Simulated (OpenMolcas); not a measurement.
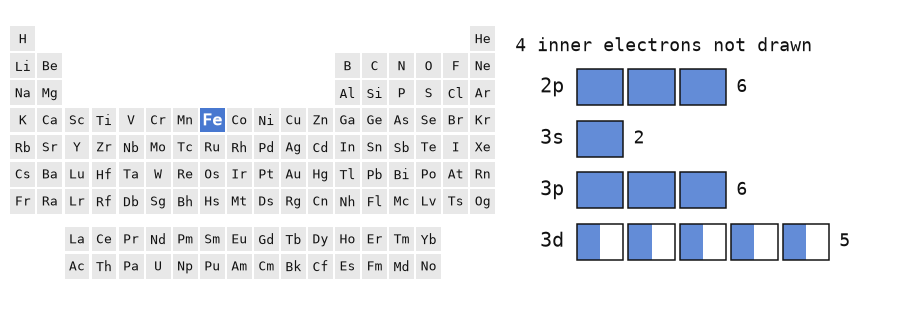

*Left, the place of iron in the periodic table; right, the outer shells of the leading configuration of the lowest level: a box for each of the 2l + 1 orbitals, shaded by the share of the shell that is filled, with the electron count at the right.*

Fe³⁺: multiconfigurational calculation (part 1 of 2)

System: Fe³⁺, among 8 point charges of −1.6 e at 2.01 Å, cube (Oh), whose field is part of the energies.
Method: state-averaged CASSCF, active space 5 electrons in the shell 3d, basis ANO-RCC-VDZP, DKH2 scalar Hamiltonian, spin-orbit coupling by RASSI with atomic mean-field integrals (OpenMolcas).

The input:
```
&GATEWAY
Coord
1

Fe 0.0 0.0 0.0
Basis=ANO-RCC-VDZP
Group=XYZ
NoMove
AngMom=0.0 0.0 0.0
AMFI
XField
4 Angstrom 0
1.160474 1.160474 1.160474 -1.600000
1.160474 1.160474 -1.160474 -1.600000
1.160474 -1.160474 1.160474 -1.600000
1.160474 -1.160474 -1.160474 -1.600000
&SEWARD
&RASSCF
FileOrb=start.orb
Symmetry=1
Spin=6
nActEl=5 0 0
Inactive=3 6
Ras2=5 0
CIRoot=1 1 1
SDav=1
CIMx=300
Iter=120 100
PrWF=0.3
OrbListing=Nothing
MaxOrb=0
>>> COPY $Project.JobIph JOB001
&RASSCF
FileOrb=start.orb
Symmetry=1
Spin=4
nActEl=5 0 0
Inactive=3 6
Ras2=5 0
CIRoot=24 24 1
SDav=24
CIMx=300
Iter=120 100
PrWF=0.3
OrbListing=Nothing
MaxOrb=0
>>> COPY $Project.JobIph JOB002
&RASSCF
FileOrb=start.orb
Symmetry=1
Spin=2
nActEl=5 0 0
Inactive=3 6
Ras2=5 0
CIRoot=75 75 1
SDav=75
CIMx=300
Iter=120 100
PrWF=0.3
OrbListing=Nothing
MaxOrb=0
>>> COPY $Project.JobIph JOB003
&RASSI
NrOfJobIphs=3 1 24 75
1
1 2 3 4 5 6 7 8 9 10 11 12 13 14 15 16 17 18 19 20 21 22 23 24
1 2 3 4 5 6 7 8 9 10 11 12 13 14 15 16 17 18 19 20 21 22 23 24 25 26 27
28 29 30 31 32 33 34 35 36 37 38 39 40 41 42 43 44 45 46 47 48 49 50 51
52 53 54 55 56 57 58 59 60 61 62 63 64 65 66 67 68 69 70 71 72 73 74 75
IphNames
JOB001
JOB002
JOB003
EJob
SpinOrbit
DIPRint=1.0
SOCoupling=1000.0
Subsets=2
Property=9
'ANGMOM' 1 'ANGMOM' 2 'ANGMOM' 3 'MLTPL  1' 1 'MLTPL  1' 2 'MLTPL  1' 3
'AMFI' 1 'AMFI' 2 'AMFI' 3
SOProperty=3
'ANGMOM' 1 'ANGMOM' 2 'ANGMOM' 3
```

The file start.orb holds starting orbitals from an earlier step. A driver script formed the levels outside the program, from RASSI's spin-orbit matrix and the active-space energies, averaged over the components of each term or state.

Hardware: 1 thread of Arm Neoverse V1, 24 GiB of memory available, shared host.

Run as:
```bash
OMP_NUM_THREADS=1 MOLCAS_MEM=1689 MOLCAS_PROJECT=a pymolcas a.inp > a.log  # once for each step of the input, in one work folder
```

The program's output (extracts):
```
--- SEWARD ---
Basis set label: FE.ANO-RCC...5S4P2D1F.

      Electronic valence basis set:
      ------------------
      Associated Effective Charge  26.000000 au
      Associated Actual Charge     26.000000 au
      Nuclear Model: Point charge

      Shell  nPrim  nBasis  Cartesian Spherical Contaminant
         s      21       5        X
         p      15       4        X
         d      10       2                 X
         f       6       1                 X
                  Relativistic Douglas-Kroll-Hess integrals:
                    - DKH order of Hamiltonian: 2
                    - DKH order of Properties : 0
                  Atomic mean-field integrals
--- RASSCF ---
Wave function specifications:
      -----------------------------

      Number of closed shell electrons          18
      Number of electrons in active shells       5
      Max number of holes in RAS1 space          0
      Max nr of electrons in RAS3 space          0
      Number of inactive orbitals                9
      Number of active orbitals                  5
      Number of secondary orbitals              20
      Spin quantum number                      2.5
      State symmetry                             1
Orbital specifications:
      -----------------------

      Symmetry species                           1   2
                                                ag  au
      Frozen orbitals                            0   0
      Inactive orbitals                          3   6
      Active orbitals                            5   0
      RAS1 orbitals                              0   0
      RAS2 orbitals                              5   0
      RAS3 orbitals                              0   0
      Secondary orbitals                         7  13
      Deleted orbitals                           0   0
      Number of basis functions                 15  19
      Number of CSFs                             1
      Number of root(s) required                 1
      Iter CI   SX   CI       RASSCF       Energy    max ROT     max BLB   max BLB  Level Ln srch  Step   QN
          iter iter root      energy       change     param      element    value   shift minimum  type update
 Nr of preliminary CI iterations:   1
      Total energies have been shifted. Add                -1000.00 au
        1   1    6    1  -279.30988588    0.00E+00  -1.74E-01*   4  10 2 -3.81E-01*  0.19   0.00    SX    NO
        2   1    5    1  -279.56410503   -2.54E-01*  3.69E-02    5  11 2  2.51E-01*  0.54   0.00    SX    NO
        3   1    5    1  -279.58703569   -2.29E-02*  1.59E-02    4  10 2 -3.73E-02*  0.43   0.00    SX    NO
        4   1    5    1  -279.58884205   -1.81E-03*  4.31E-03    6  12 2  2.22E-02*  0.47   0.00    SX    NO
        5   1    4    1  -279.58905191   -2.10E-04* -1.24E-03    4  10 2 -5.30E-03*  0.46   0.76    QN   YES
        6   1    4    1  -279.58907727   -2.54E-05*  1.00E-04    6  12 2  2.91E-04*  0.46   1.02    QN   YES
        7   1    3    1  -279.58907740   -1.26E-07*  2.44E-05    5  11 2  8.83E-05   0.46   1.28    QN   YES
        8   1    3    1  -279.58907741   -6.89E-09   6.03E-07    6   9 2 -1.56E-06   0.46   1.00    QN   YES
      Convergence after  8 iterations
        9   1    3    1  -279.58907741   -3.64E-12   6.03E-07    6  12 2 -2.76E-07   0.46   1.00    QN   YES
      Natural orbitals and occupation numbers for root  1
      sym 1:   1.000000   1.000000   1.000000   1.000000   1.000000
::    RASSCF root number  1 Total energy:  -1279.58907741
--- RASSCF ---
Wave function specifications:
      -----------------------------

      Number of closed shell electrons          18
      Number of electrons in active shells       5
      Max number of holes in RAS1 space          0
      Max nr of electrons in RAS3 space          0
      Number of inactive orbitals                9
      Number of active orbitals                  5
      Number of secondary orbitals              20
      Spin quantum number                      1.5
      State symmetry                             1
Orbital specifications:
      -----------------------

      Symmetry species                           1   2
                                                ag  au
      Frozen orbitals                            0   0
      Inactive orbitals                          3   6
      Active orbitals                            5   0
      RAS1 orbitals                              0   0
      RAS2 orbitals                              5   0
      RAS3 orbitals                              0   0
      Secondary orbitals                         7  13
      Deleted orbitals                           0   0
      Number of basis functions                 15  19
      Number of CSFs                            24
      Number of root(s) required                24
      Iter CI   SX   CI       RASSCF       Energy    max ROT     max BLB   max BLB  Level Ln srch  Step   QN
          iter iter root      energy       change     param      element    value   shift minimum  type update
 Nr of preliminary CI iterations:   1
      Total energies have been shifted. Add                -1000.00 au
        1   1    3    0  -279.37221940    0.00E+00   1.38E-02    4  11 1 -2.37E-02*  0.46   0.00    SX    NO
        2   1    5    0  -279.37362888   -1.41E-03* -1.77E-03    6  10 2 -1.93E-02*  0.43   0.00    SX    NO
        3   1    4    0  -279.37374989   -1.21E-04*  1.39E-03    6  13 1 -2.35E-03*  0.44   0.00    SX    NO
        4   1    4    0  -279.37376188   -1.20E-05* -2.55E-04    6  10 2 -1.86E-03*  0.44   0.00    SX    NO
        5   1    4    0  -279.37376315   -1.28E-06* -1.13E-04    6  10 2  3.51E-04*  0.44   0.77    QN   YES
        6   1    3    0  -279.37376331   -1.61E-07*  1.67E-05    6  10 2 -3.07E-05   0.44   1.06    QN   YES
        7   1    3    0  -279.37376332   -2.32E-09   2.79E-06    6  10 2 -9.19E-06   0.44   1.17    QN   YES
      Convergence after  7 iterations
        8   1    3    0  -279.37376332   -6.91E-11   2.79E-06    4  11 1  3.23E-07   0.44   1.17    QN   YES
      Natural orbitals and occupation numbers for root  1
      sym 1:   0.985506   0.949524   1.060164   0.466736   1.538070
      Natural orbitals and occupation numbers for root  2
      sym 1:   0.990473   0.582143   1.430185   0.826711   1.170488
      Natural orbitals and occupation numbers for root  3
      sym 1:   0.821391   0.587029   1.425383   0.990885   1.175311
::    RASSCF root number  1 Total energy:  -1279.42294357
::    RASSCF root number  2 Total energy:  -1279.42294357
::    RASSCF root number  3 Total energy:  -1279.42294357
::    RASSCF root number  4 Total energy:  -1279.41953874
::    RASSCF root number  5 Total energy:  -1279.41917100
::    RASSCF root number  6 Total energy:  -1279.41917100
::    RASSCF root number  7 Total energy:  -1279.41914008
::    RASSCF root number  8 Total energy:  -1279.41914008
::    RASSCF root number  9 Total energy:  -1279.41914008
::    RASSCF root number 10 Total energy:  -1279.38929796
::    RASSCF root number 11 Total energy:  -1279.38929796
::    RASSCF root number 12 Total energy:  -1279.38929796
::    RASSCF root number 13 Total energy:  -1279.37838841
::    RASSCF root number 14 Total energy:  -1279.37838841
::    RASSCF root number 15 Total energy:  -1279.37838841
::    RASSCF root number 16 Total energy:  -1279.37835366
::    RASSCF root number 17 Total energy:  -1279.37835366
::    RASSCF root number 18 Total energy:  -1279.30763900
::    RASSCF root number 19 Total energy:  -1279.30348846
::    RASSCF root number 20 Total energy:  -1279.30348846
::    RASSCF root number 21 Total energy:  -1279.30348846
::    RASSCF root number 22 Total energy:  -1279.30277237
::    RASSCF root number 23 Total energy:  -1279.30277237
::    RASSCF root number 24 Total energy:  -1279.30277237
--- RASSCF ---
Wave function specifications:
      -----------------------------

      Number of closed shell electrons          18
      Number of electrons in active shells       5
      Max number of holes in RAS1 space          0
      Max nr of electrons in RAS3 space          0
      Number of inactive orbitals                9
      Number of active orbitals                  5
      Number of secondary orbitals              20
      Spin quantum number                      0.5
      State symmetry                             1
Orbital specifications:
      -----------------------

      Symmetry species                           1   2
                                                ag  au
      Frozen orbitals                            0   0
      Inactive orbitals                          3   6
      Active orbitals                            5   0
      RAS1 orbitals                              0   0
      RAS2 orbitals                              5   0
      RAS3 orbitals                              0   0
      Secondary orbitals                         7  13
      Deleted orbitals                           0   0
      Number of basis functions                 15  19
      Number of CSFs                            75
      Number of root(s) required                75
      Iter CI   SX   CI       RASSCF       Energy    max ROT     max BLB   max BLB  Level Ln srch  Step   QN
          iter iter root      energy       change     param      element    value   shift minimum  type update
 Nr of preliminary CI iterations:   1
      Total energies have been shifted. Add                -1000.00 au
        1   1    3    0  -279.24550544    0.00E+00   7.81E-03    5  12 1 -1.43E-02*  0.44   0.00    SX    NO
        2   1    4    0  -279.24601593   -5.10E-04*  1.09E-03    6  10 2 -1.19E-02*  0.42   0.00    SX    NO
        3   1    4    0  -279.24606172   -4.58E-05*  7.77E-04    5  12 1 -1.42E-03*  0.43   0.00    SX    NO
        4   1    4    0  -279.24606649   -4.78E-06* -1.74E-04    6  10 2 -1.20E-03*  0.42   0.00    SX    NO
        5   1    4    0  -279.24606704   -5.42E-07* -6.41E-05    6  10 2  2.52E-04*  0.42   0.76    QN   YES
        6   1    3    0  -279.24606711   -7.38E-08*  6.40E-06    6  10 2 -2.03E-05   0.42   1.04    QN   YES
        7   1    3    0  -279.24606711   -8.35E-10   1.18E-06    6  10 2 -6.14E-06   0.42   1.20    QN   YES
      Convergence after  7 iterations
        8   1    3    0  -279.24606711   -2.86E-11   1.18E-06    5  12 1  1.37E-07   0.42   1.20    QN   YES
      Natural orbitals and occupation numbers for root  1
      sym 1:   1.387548   0.976720   0.617796   0.601444   1.416492
      Natural orbitals and occupation numbers for root  2
      sym 1:   0.599855   1.413203   0.594769   0.992856   1.399316
      Natural orbitals and occupation numbers for root  3
      sym 1:   1.412998   0.603703   0.990129   0.595005   1.398165
::    RASSCF root number  1 Total energy:  -1279.35154684
::    RASSCF root number  2 Total energy:  -1279.35154684
::    RASSCF root number  3 Total energy:  -1279.35154684
::    RASSCF root number  4 Total energy:  -1279.34966527
::    RASSCF root number  5 Total energy:  -1279.34966527
::    RASSCF root number  6 Total energy:  -1279.34966527
::    RASSCF root number  7 Total energy:  -1279.34929942
::    RASSCF root number  8 Total energy:  -1279.34787574
::    RASSCF root number  9 Total energy:  -1279.34787574
::    RASSCF root number 10 Total energy:  -1279.34787574
::    RASSCF root number 11 Total energy:  -1279.34770971
::    RASSCF root number 12 Total energy:  -1279.34714681
::    RASSCF root number 13 Total energy:  -1279.34714681
::    RASSCF root number 14 Total energy:  -1279.32265954
::    RASSCF root number 15 Total energy:  -1279.32265954
::    RASSCF root number 16 Total energy:  -1279.32265954
::    RASSCF root number 17 Total energy:  -1279.31575789
::    RASSCF root number 18 Total energy:  -1279.31575789
::    RASSCF root number 19 Total energy:  -1279.31023082
::    RASSCF root number 20 Total energy:  -1279.31023082
::    RASSCF root number 21 Total energy:  -1279.31023082
::    RASSCF root number 22 Total energy:  -1279.30692407
::    RASSCF root number 23 Total energy:  -1279.30479166
::    RASSCF root number 24 Total energy:  -1279.30479166
::    RASSCF root number 25 Total energy:  -1279.30479166
::    RASSCF root number 26 Total energy:  -1279.29302792
::    RASSCF root number 27 Total energy:  -1279.29302792
::    RASSCF root number 28 Total energy:  -1279.29302792
::    RASSCF root number 29 Total energy:  -1279.29150800
::    RASSCF root number 30 Total energy:  -1279.29150800
```

(Continued in part 2.) Outcome of the run: converged.

Cost: the OpenMolcas run behind this took 26 s of wall time on one thread of Arm Neoverse V1. The machine was shared, so the time is rough.
